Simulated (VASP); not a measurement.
## A VASP study of ZrTeSe (revTPSS + D4): structure first, properties next

Aim: relax ZrTeSe, then compute properties on the relaxed cell. The steps: first try, rough relaxation of the start cell, relaxing cell and atoms (revTPSS + D4), single point with fields (revTPSS + D4), bands along the symmetry lines (revTPSS + D4), density of states (revTPSS + D4) and bands along the symmetry lines (revTPSS + D4 + SOC). The cell is invented: it takes the structure of a Materials Project entry for ZrSeS (space group 156 there), with some of its atoms replaced by other elements, volume scaled by an estimate. It may not be a known or stable phase.

Method: revTPSS with D4; plane waves and PAW (Te, Zr_sv, Se), in VASP 6.6.1.

## Step 1: The starting structure

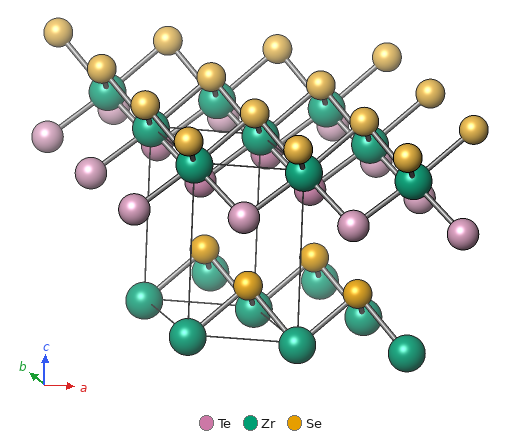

The starting structure, seen slightly off an axis (tellurium pink, zirconium teal, selenium orange). 2×2×1 cells are drawn. Some periodic images of atoms are drawn too.

## Step 2: First try

This run is made with a changed input; what comes of it follows.

File INCAR:

```
SYSTEM = ZrTeSe
PREC = Normal
ENCUT = 220
EDIFF = 1E-06
NELM = 75
ISMEAR = -1
SIGMA = 0.05
LREAL = .FALSE.
ALGO = Normal
METAGGA = RTPSS
IVDW = 13
VDW_S6 = 1
VDW_S8 = 1.53089454
VDW_A1 = 0.44880597
VDW_A2 = 4.64042317
LASPH = .TRUE.
NBANDS = 18
LORBIT = 11
LWAVE = .FALSE.
LCHARG = .FALSE.
IBRION = 2
NSW = 30
ISIF = 3
EDIFFG = -0.01
```

File POSCAR:

```
ZrTeSe
1.0
    3.9330800000      0.0000000000      0.0000000000
   -1.9665400000      3.4061470000      0.0000000000
    0.0000000000      0.0000000000      6.5391710000
Te Zr Se
1 1 1
Direct
    0.3333333300      0.6666666700      0.7658879700
    0.0000000000      0.0000000000      0.9874904500
    0.6666666700      0.3333333300      0.2466215700
```

File KPOINTS:

```
Automatic mesh
0
Gamma
7 7 4
0 0 0
```

PAW data sets: Te, Zr_sv and Se (PBE family, release 64).

Started as:

```
$ mpirun -np 1 vasp_std
```

Log:

```text
[banner, memory and clock lines left out]
running    1 mpi-ranks, on    1 nodes
[...]
|                                                                             |
|               ----> ADVICE to this user running VASP <----                  |
|                                                                             |
|     You enforced a specific xc type in the INCAR file but a different       |
|     [... a line on the potential file left out ...]
|     I HOPE YOU KNOW WHAT YOU ARE DOING!                                     |
|                                                                             |

 LDA part: xc-table for (None), standard interpolation
 POSCAR, INCAR and KPOINTS ok, starting setup
[...]
entering main loop
       N       E                     dE             d eps       ncg     rms          rms(c)
DAV:   1     0.197507684595E+03    0.19751E+03   -0.70028E+03  1008   0.699E+02
DAV:   2     0.857763729678E+02   -0.11173E+03   -0.10945E+03  1356   0.201E+02
DAV:   3     0.799494744002E+02   -0.58269E+01   -0.57983E+01  1392   0.478E+01
DAV:   4     0.798505237285E+02   -0.98951E-01   -0.98927E-01  1520   0.592E+00
[...]
DAV:  18     0.198373384642E+02    0.45326E-05   -0.39656E-07   576   0.384E-03    0.881E-03
DAV:  19     0.198373506756E+02    0.12211E-04   -0.20037E-07   552   0.263E-03    0.880E-03
DAV:  20     0.198373510240E+02    0.34832E-06   -0.12422E-07   546   0.178E-03
   1 F= 0.18775929E+02 E0= 0.18776477E+02  d E =0.187759E+02
[...]
N       E                     dE             d eps       ncg     rms          rms(c)
DAV:   1     0.207788149087E+02    0.94146E+00   -0.12831E+02  1008   0.998E+01    0.268E+00
DAV:   2     0.191780164113E+02   -0.16008E+01   -0.93605E+00  1224   0.198E+01    0.201E+00
DAV:   3     0.191731167032E+02   -0.48997E-02   -0.20661E-01  1570   0.255E+00    0.132E+00
DAV:   4     0.191781023444E+02    0.49856E-02   -0.14695E-02  1216   0.889E-01    0.650E-01
[...]
DAV:   9     0.191764817567E+02   -0.26885E-04   -0.69018E-06  1262   0.174E-02    0.125E-02
DAV:  10     0.191764626900E+02   -0.19067E-04   -0.35113E-06  1160   0.107E-02    0.933E-03
DAV:  11     0.191764617967E+02   -0.89330E-06   -0.23010E-07   628   0.320E-03
   2 F= 0.18128602E+02 E0= 0.18131598E+02  d E =-.647327E+00
 trial-energy change:   -0.647327  1 .order   -0.652436   -1.178958   -0.125915
 step:   1.1236(harm=  1.1196)  dis= 0.20692  next Energy=    18.120829 (dE=-0.655E+00)
[...]
N       E                     dE             d eps       ncg     rms          rms(c)
DAV:   1     0.191843148194E+02    0.78521E-02   -0.17370E+00  1008   0.125E+01    0.348E-01
DAV:   2     0.191669432753E+02   -0.17372E-01   -0.66226E-02  1198   0.188E+00    0.138E-01
DAV:   3     0.191669544278E+02    0.11153E-04   -0.15215E-03  1526   0.196E-01    0.781E-02
DAV:   4     0.191669143388E+02   -0.40089E-04   -0.22365E-04  1290   0.105E-01    0.434E-02
[...]
DAV:  57     0.191668987058E+02    0.41458E-06   -0.37962E-05  1008   0.513E-02    0.916E-03
DAV:  58     0.191668982911E+02   -0.41472E-06   -0.37764E-05  1008   0.510E-02    0.916E-03
DAV:  59     0.191668987053E+02    0.41422E-06   -0.37962E-05  1008   0.513E-02    0.916E-03
 hard stop encountered!  aborting job ...
|                                                                             |
|           W    W    AA    RRRRR   N    N  II  N    N   GGGG   !!!           |
|           W    W   A  A   R    R  NN   N  II  NN   N  G    G  !!!           |
|           W    W  A    A  R    R  N N  N  II  N N  N  G       !!!           |
|           W WW W  AAAAAA  RRRRR   N  N N  II  N  N N  G  GGG   !            |
|           WW  WW  A    A  R   R   N   NN  II  N   NN  G    G                |
|           W    W  A    A  R    R  N    N  II  N    N   GGGG   !!!           |
|                                                                             |
|     The electronic self-consistency was not achieved in the given           |
|     number of steps (NELM). The forces and other quantities evaluated       |
|     might not be reliable so examine the results carefully. If you find     |
|     spurious results, we suggest increasing NELM, if you were close to      |
|     convergence or switching to a different ALGO or adjusting the           |
|     density mixing parameters otherwise.                                    |
|                                                                             |

 soft stop encountered!  aborting job ...
   3 F= 0.18120594E+02 E0= 0.18123984E+02  d E =-.678049E-02
 deleting file STOPCAR
```

Wall time 4.1 min (1 MPI rank of AMD EPYC 7R43, shared host); peak memory 0.09 GiB.

Lines that name or quote the potential files are left out of all logs, and their timing lines are given in words.

The run was stopped at its time limit, by a STOPCAR file.

By then 2 ionic steps had been finished.

The fault in the input: cell relaxed at a low cutoff (ENCUT = 220 and PREC = "Normal"). Relax cells at about 1.3 times the default cutoff with PREC = Accurate.

## Step 3: Rough relaxation of the start cell

The start is only an estimate, so a cheap relaxation brings it near a minimum before any careful run.

Changes to INCAR since step 2:

```diff
@@ -2,5 +2,5 @@
 PREC = Normal
-ENCUT = 220
-EDIFF = 1E-06
-NELM = 75
+ENCUT = 400
+EDIFF = 1E-05
+NELM = 60
 ISMEAR = -1
@@ -21,4 +21,4 @@
 IBRION = 2
-NSW = 30
+NSW = 40
 ISIF = 3
-EDIFFG = -0.01
+EDIFFG = -0.04
```

POSCAR is that of step 2.

File KPOINTS:

```
Automatic mesh
0
Gamma
5 5 3
0 0 0
```

Started as:

```
$ mpirun -np 1 vasp_std
```

Log:

```text
[banner, memory and clock lines left out]
running    1 mpi-ranks, on    1 nodes
 distrk:  each k-point on    1 cores,    1 groups
 distr:  one band on    1 cores,    1 groups

 POSCAR found type information on POSCAR TeZrSe
 POSCAR found :  3 types and       3 ions
 [... a notice as in an earlier step ...]

 LDA part: xc-table for (None), standard interpolation
 POSCAR, INCAR and KPOINTS ok, starting setup
 FFT: planning ... GRIDC
 FFT: planning ... GRID_SOFT
 FFT: planning ... GRID
 WAVECAR not read
 entering main loop
       N       E                     dE             d eps       ncg     rms          rms(c)
DAV:   1     0.242915105967E+03    0.24292E+03   -0.10877E+04   432   0.129E+03
DAV:   2     0.823419230917E+02   -0.16057E+03   -0.15652E+03   600   0.275E+02
DAV:   3     0.710321091227E+02   -0.11310E+02   -0.11228E+02   590   0.830E+01
DAV:   4     0.706792127249E+02   -0.35290E+00   -0.35262E+00   680   0.123E+01
DAV:   5     0.706755478278E+02   -0.36649E-02   -0.36646E-02   616   0.114E+00    0.318E+01
DAV:   6     0.201378612496E+02   -0.50538E+02   -0.18322E+02   438   0.146E+02    0.807E+00
DAV:   7     0.197031875236E+02   -0.43467E+00   -0.86834E+00   588   0.249E+01    0.653E+00
DAV:   8     0.197770217398E+02    0.73834E-01   -0.48677E-01   654   0.488E+00    0.455E+00
DAV:   9     0.198530201412E+02    0.75998E-01   -0.31260E-01   498   0.396E+00    0.105E+00
DAV:  10     0.198283408824E+02   -0.24679E-01   -0.12272E-01   688   0.190E+00    0.164E+00
DAV:  11     0.198352392550E+02    0.68984E-02   -0.68823E-03   534   0.713E-01    0.124E+00
DAV:  12     0.198409353230E+02    0.56961E-02   -0.10455E-02   622   0.667E-01    0.453E-01
DAV:  13     0.198408829521E+02   -0.52371E-04   -0.83776E-03   752   0.440E-01    0.139E-01
DAV:  14     0.198409977612E+02    0.11481E-03   -0.77215E-04   518   0.240E-01    0.313E-02
DAV:  15     0.198409951858E+02   -0.25753E-05   -0.77348E-05   572   0.515E-02
   1 F= 0.18779573E+02 E0= 0.18780608E+02  d E =0.187796E+02
 curvature:   0.00 expect dE= 0.000E+00 dE for cont linesearch  0.000E+00
 trial: gam= 0.00000 g(F)=  0.115E+01 g(S)=  0.642E-01 ort = 0.000E+00 (trialstep = 0.100E+01)
 search vector abs. value=  0.121E+01
 bond charge predicted
       N       E                     dE             d eps       ncg     rms          rms(c)
DAV:   1     0.205527809546E+02    0.71178E+00   -0.13949E+02   432   0.103E+02    0.479E+00
DAV:   2     0.191771762996E+02   -0.13756E+01   -0.10418E+01   490   0.230E+01    0.315E+00
DAV:   3     0.192443122700E+02    0.67136E-01   -0.43906E-01   782   0.401E+00    0.107E+00
DAV:   4     0.192423318999E+02   -0.19804E-02   -0.69132E-02   650   0.139E+00    0.562E-01
DAV:   5     0.192368681249E+02   -0.54638E-02   -0.13411E-02   704   0.603E-01    0.318E-01
DAV:   6     0.192357872448E+02   -0.10809E-02   -0.23164E-03   526   0.353E-01    0.994E-02
DAV:   7     0.192358325101E+02    0.45265E-04   -0.40576E-04   638   0.123E-01    0.322E-02
DAV:   8     0.192358047166E+02   -0.27793E-04   -0.54643E-05   542   0.513E-02    0.109E-02
DAV:   9     0.192358036404E+02   -0.10762E-05   -0.72716E-06   298   0.202E-02
   2 F= 0.18229252E+02 E0= 0.18233292E+02  d E =-.550321E+00
[... from here on, the cycles between the ionic steps are left out ...]
   3 F= 0.18227483E+02 E0= 0.18231205E+02  d E =-.552090E+00
   4 F= 0.18108285E+02 E0= 0.18113883E+02  d E =-.119198E+00
   5 F= 0.18072421E+02 E0= 0.18079148E+02  d E =-.155062E+00
   6 F= 0.18025039E+02 E0= 0.18029811E+02  d E =-.473817E-01
   7 F= 0.17997163E+02 E0= 0.18000724E+02  d E =-.752577E-01
   8 F= 0.17995871E+02 E0= 0.17999148E+02  d E =-.765500E-01
   9 F= 0.17988102E+02 E0= 0.17991463E+02  d E =-.776915E-02
  10 F= 0.17986477E+02 E0= 0.17989809E+02  d E =-.939381E-02
  11 F= 0.17971082E+02 E0= 0.17974259E+02  d E =-.153947E-01
  12 F= 0.17954488E+02 E0= 0.17957671E+02  d E =-.319886E-01
  13 F= 0.17954326E+02 E0= 0.17957599E+02  d E =-.321513E-01
  14 F= 0.17954301E+02 E0= 0.17957552E+02  d E =-.321756E-01
  15 F= 0.17952912E+02 E0= 0.17955931E+02  d E =-.138970E-02
  16 F= 0.17952905E+02 E0= 0.17955934E+02  d E =-.139645E-02
  17 F= 0.17953096E+02 E0= 0.17956058E+02  d E =0.190885E-03
 trial-energy change:    0.000191  1 .order    0.000153   -0.001666    0.001972
 step:   0.6046(harm=  0.6046)  dis= 0.00442  next Energy=    17.952523 (dE=-0.382E-03)
 bond charge predicted
       N       E                     dE             d eps       ncg     rms          rms(c)
DAV:   1     0.191498692417E+02    0.36868E-03   -0.53404E-02   436   0.174E+00    0.180E-01
DAV:   2     0.191499368715E+02    0.67630E-04   -0.31936E-03   532   0.344E-01    0.809E-02
DAV:   3     0.191499891213E+02    0.52250E-04   -0.28508E-04   592   0.918E-02    0.502E-02
DAV:   4     0.191499982092E+02    0.90879E-05   -0.50770E-05   552   0.465E-02
  18 F= 0.17952548E+02 E0= 0.17955541E+02  d E =-.357039E-03
 curvature:  -0.57 expect dE=-0.268E-04 dE for cont linesearch -0.427E-05
 trial: gam= 0.00000 g(F)=  0.139E-04 g(S)=  0.333E-04 ort =-0.134E-03 (trialstep = 0.118E+01)
 search vector abs. value=  0.472E-04
 reached required accuracy - stopping structural energy minimisation
```

It took 8 min on 1 MPI rank; peak memory 0.11 GiB.

From OUTCAR (step 3):

```text
ion  position               nearest neighbor table
   1  0.333  0.667  0.766-   2 2.69   2 2.69   2 2.69
   2  0.000  0.000  0.987-   1 2.69   1 2.69   1 2.69   3 2.83   3 2.83   3 2.83
   3  0.667  0.333  0.247-   2 2.83   2 2.83   2 2.83

  LATTYP: Found a hexagonal cell.
 ALAT       =     3.9330800000
 C/A-ratio  =     1.6626081849

 Subroutine GETGRP returns: Found  6 space group operations
 (whereof  6 operations were pure point group operations)

The static configuration has the point symmetry C_3v.

 Found     12 irreducible k-points:

   k-points           NKPTS =     12   k-points in BZ     NKDIM =     12   number of bands    NBANDS=     18

   dimension x,y,z NGX =    20 NGY =   20 NGZ =   32
   dimension x,y,z NGXF=    40 NGYF=   40 NGZF=   64

   ENCUT  =  400.0 eV  29.40 Ry    5.42 a.u.   6.41  6.41 10.66*2*pi/ulx,y,z

   NELECT =      24.0000    total number of electrons

 k-points in reciprocal lattice and weights: Automatic mesh
   0.00000000  0.00000000  0.00000000       0.013
   0.20000000 -0.00000000  0.00000000       0.080
   0.40000000  0.00000000  0.00000000       0.080
   0.20000000  0.20000000  0.00000000       0.080
   0.40000000  0.20000000  0.00000000       0.080
   0.00000000  0.00000000  0.33333333       0.027
   0.20000000 -0.00000000  0.33333333       0.080
   0.00000000  0.20000000  0.33333333       0.080
   0.40000000  0.00000000  0.33333333       0.080
   0.00000000  0.40000000  0.33333333       0.080
   0.20000000  0.20000000  0.33333333       0.160
   0.40000000  0.20000000  0.33333333       0.160

 average (electrostatic) potential at core
       1 -88.5496       2 -79.4543       3 -52.6065

 E-fermi :   6.4393

 k-point     1 :       0.0000    0.0000    0.0000
  band No.  band energies     occupation
    ...
      6      -4.8902      2.00000
      7       0.9742      2.00000
      8       3.8730      2.00000
      9       3.8730      2.00000
     10       6.3228      1.82252
     11       7.0693      0.00001
     12       7.0693      0.00001
     13       7.3925      0.00000
     14       7.4194      0.00000
     15       7.4194      0.00000
    ...

 k-point     2 :       0.2000   -0.0000    0.0000
  band No.  band energies     occupation
    ...
      8       3.1703      2.00000
      9       3.9460      2.00000
     10       4.4693      2.00000
     11       5.8361      1.99999
     12       5.9539      1.99988
     13       7.0192      0.00002
     14       8.0970      0.00000
     15       8.3338      0.00000
     16      10.4040      0.00000
     17      10.5277      0.00000
    ...

 k-point     3 :       0.4000    0.0000    0.0000
  band No.  band energies     occupation
    ...
      8       2.6566      2.00000
      9       3.2015      2.00000
     10       3.8722      2.00000
     11       4.2552      2.00000
     12       5.3886      2.00000
     13       6.6003      0.07685
     14       8.9115      0.00000
     15       9.1319      0.00000
     16      10.8083      0.00000
     17      11.1881      0.00000
    ...

  DFT-D4 for vdW energy calculation

  Edisp (eV):   -1.19745

  Total       0.00416     0.00416    -0.04515    -0.00000     0.00000    -0.00000
  in kB       0.08624     0.08624    -0.93659    -0.00000     0.00000    -0.00000
  external pressure =       -0.25 kB  Pullay stress =        0.00 kB

  energy-cutoff  :      400.00
  volume of cell :       77.23
      direct lattice vectors                 reciprocal lattice vectors
     3.751010231  0.000000000  0.000000000     0.266594847  0.153918615 -0.000000000
    -1.875505116  3.248469983  0.000000000    -0.000000000  0.307837230 -0.000000000
    -0.000000000  0.000000000  6.338239926    -0.000000000 -0.000000000  0.157772507

 POSITION                                       TOTAL-FORCE (eV/Angst)
 -----------------------------------------------------------------------------------
     -0.00000      2.16565      4.54628        -0.000000      0.000000      0.009653
     -0.00000      0.00000      0.12149         0.000000     -0.000000     -0.013436
      1.87551      1.08282      1.67046        -0.000000      0.000000      0.003783
 -----------------------------------------------------------------------------------
    total drift:                               -0.000001      0.000000      0.001459

  FREE ENERGIE OF THE ION-ELECTRON SYSTEM (eV)
  ---------------------------------------------------
  free  energy   TOTEN  =        17.9525479074 eV

  energy  without entropy=       17.9585343981  energy(sigma->0) =       17.95554115

 reached required accuracy - stopping structural energy minimisation

 total charge
# of ion       s       p       d       tot
------------------------------------------
    1        1.373   2.020   0.039   3.432
    2        2.156   5.994   1.515   9.665
    3        1.455   2.411   0.035   3.901
--------------------------------------------------
tot          4.985  10.425   1.588  16.998

[... 3 further parts left out ...]
```

The k-mesh is coarse for a metal. This relaxation is a rough one on cheap settings, only to bring the start near its minimum. The PAW data sets were made with PBE, which is usual practice but a small mismatch for other functionals. After so large a change of volume the plane waves of the start cell no longer fit, so the final stress carries a basis-set error. The run keeps the 6 symmetry operations of its start, so it cannot find a distortion of lower symmetry.

(Continued in part 2 of 3.)

[Lines on the potential files, build, host, timing and source positions are cut from VASP's logs without a mark.]

[Logs are printed without paths, hosts, clocks, repeated set-up lines and the standing remarks that a program may print on its own settings, such as how far it seeks lower states.]

[Hosts, paths, dates, database ids (printed as entryN), source tags and the programs' standing remarks are cut or masked in the printed files.]

[A measured line is paired with the nearest computed mode of its activity, which favours agreement.]

[In band tables of VASP the shares of atoms and orbitals are scaled to a sum of 1 inside the atoms' spheres.]
